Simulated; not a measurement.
# Neighbours in N₂, shell by shell

N₂ in the hexagonal space group P6₃/mmc; a = 2.508 Å and c = 2.401 Å. This is the relaxed structure, by LDA.

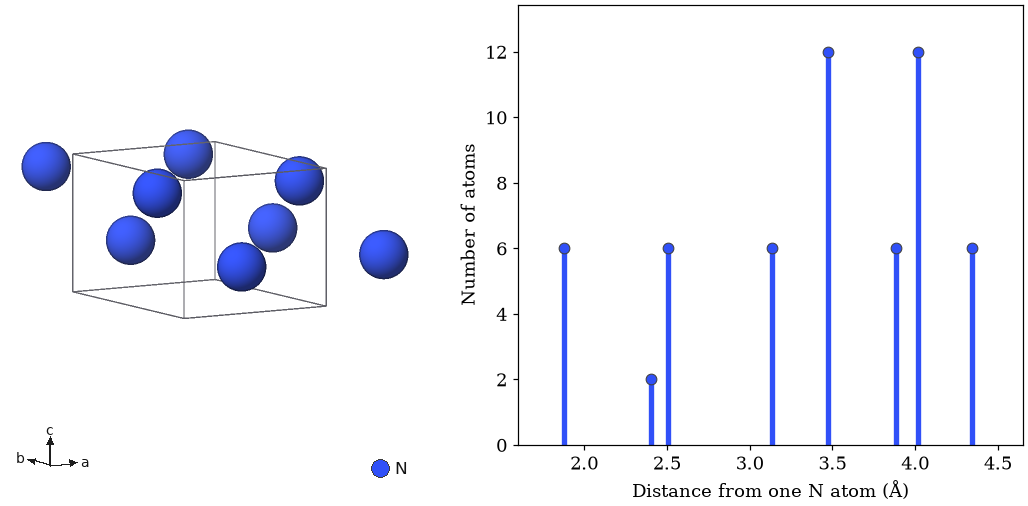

Counting outward from one N, the atoms come in shells: 6 N at 1.88 Å, 2 N at 2.40 Å, 6 N at 2.51 Å and 6 N at 3.13 Å. A pair distribution function has its peaks at these distances, each broadened by the atoms' motion.

| distance (Å) | element | atoms |
| --- | --- | --- |
| 1.881 | N | 6 |
| 2.401 | N | 2 |
| 2.508 | N | 6 |
| 3.135 | N | 6 |
| 3.472 | N | 12 |
| 3.881 | N | 6 |
| 4.015 | N | 12 |
| 4.344 | N | 6 |

Whether N₂ takes this structure at room conditions isn't tested here.

Run time: 5.9 s on 4 threads of Arm Neoverse V1, shared host (cell relaxation, LDA, N, 2 atoms, k-mesh 18×18×16, cutoff 420 eV).
